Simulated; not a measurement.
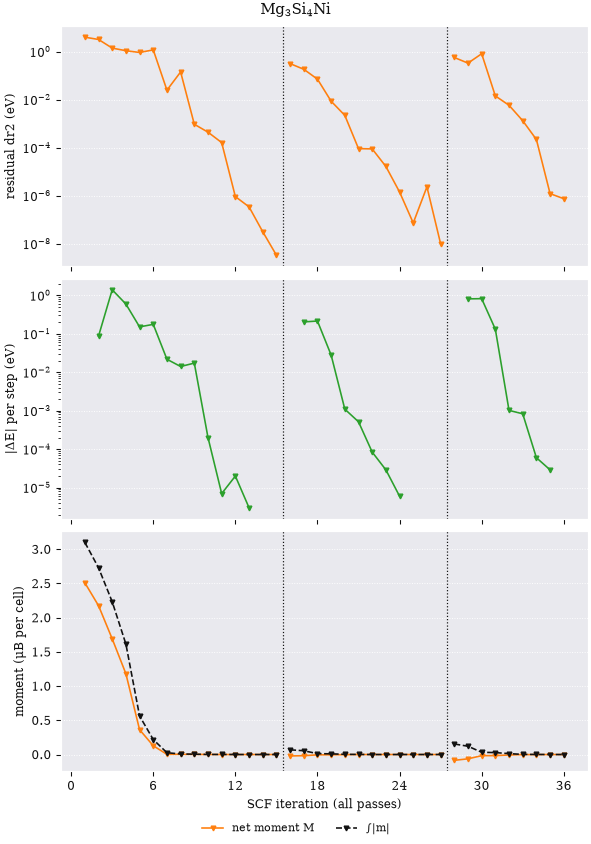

The plot shows the SCF iterations of a calculation: density residual dr2, step-to-step change of the Harris–Foulkes energy, magnetic moments. Each stretch between dotted lines is the SCF of one geometry step of a relaxation. Energy differences below 3 × 10⁻⁶ eV aren't drawn. dr2 is the charge part; the magnetisation has a residual of its own.

Program: an electronic-structure code.

```
crystal:
  lattice:
    - [-5.5498367229, 3.5294720795, 0.0]
    - [5.5498367229, 3.5294720795, 0.0]
    - [0.0, -3.5294720795, -6.9865001537]
  atoms:
    - { symbol: Si, position: [0.1707257909, 0.5286806454, 0.9494064363] }
    - { symbol: Si, position: [0.6707257909, 1.0286806454, 0.9494064363] }
    - { symbol: Si, position: [0.7786806454, 0.9207257909, 0.4494064363] }
    - { symbol: Si, position: [0.2786806454, 0.4207257909, 0.4494064363] }
    - { symbol: Si, position: [0.7213193546, 0.5792742091, 0.5505935637] }
    - { symbol: Si, position: [0.2213193546, 0.0792742091, 0.5505935637] }
    - { symbol: Si, position: [0.3292742091, -0.0286806454, 0.0505935637] }
    - { symbol: Si, position: [0.8292742091, 0.4713193546, 0.0505935637] }
    - { symbol: Mg, position: [0.0249865192, 0.0424455979, 0.8174321171] }
    - { symbol: Ni, position: [0.5249865192, 0.5424455979, 0.8174321171], spin: 2.0 }
    - { symbol: Mg, position: [0.7924455979, 0.2749865192, 0.3174321171] }
    - { symbol: Ni, position: [0.2924455979, 0.7749865192, 0.3174321171], spin: 2.0 }
    - { symbol: Mg, position: [0.7075544021, 0.2250134808, 0.6825678829] }
    - { symbol: Mg, position: [0.2075544021, 0.7250134808, 0.6825678829] }
    - { symbol: Mg, position: [0.4750134808, 0.4575544021, 0.1825678829] }
    - { symbol: Mg, position: [0.9750134808, 0.9575544021, 0.1825678829] }
basis:
  ecutwfc: 420
kpoints:
  mp_grid: { grid: [8, 8, 8] }
hamiltonian:
  xc: pbesol
scf:
  occupations: { method: gaussian, width: 0.1 }
output:
  forces: true
  stress: true
  eigenvalues: true
  populations: true
magnetization:
  spin_polarized: true
relax:
  adjacent_minimum: "off"
  f_tol: 0.015
  max_steps: 60
  cell: { stress_tol: 0.15 }
```

Run as:
```bash
dft run input.yaml --threads 2 --pin off --max-ram 5120MiB --backend cpu --events-out ev --progress --plain --runs-dir out
```

**Did the calculation converge?**

It did not finish: the time limit cut it off after 36 iterations in all. There are 3 passes, of 15, 12 and 9 iterations. In pass 3, the residual is still falling at the last step (down to 8 × 10⁻⁷).

**What happens to the magnetisation?**

The net moment goes from 2.5 to 0.0 μB per cell, though in an unconverged run this needn't be final.

Cost: the PBEsol cell relaxation behind this (16 atoms in its input) was stopped at its time limit after 13 min of wall time on 2 threads of Intel Xeon 6975P-C (Granite Rapids), with a peak memory of 4 GiB. The host was shared, and the program was a development build.
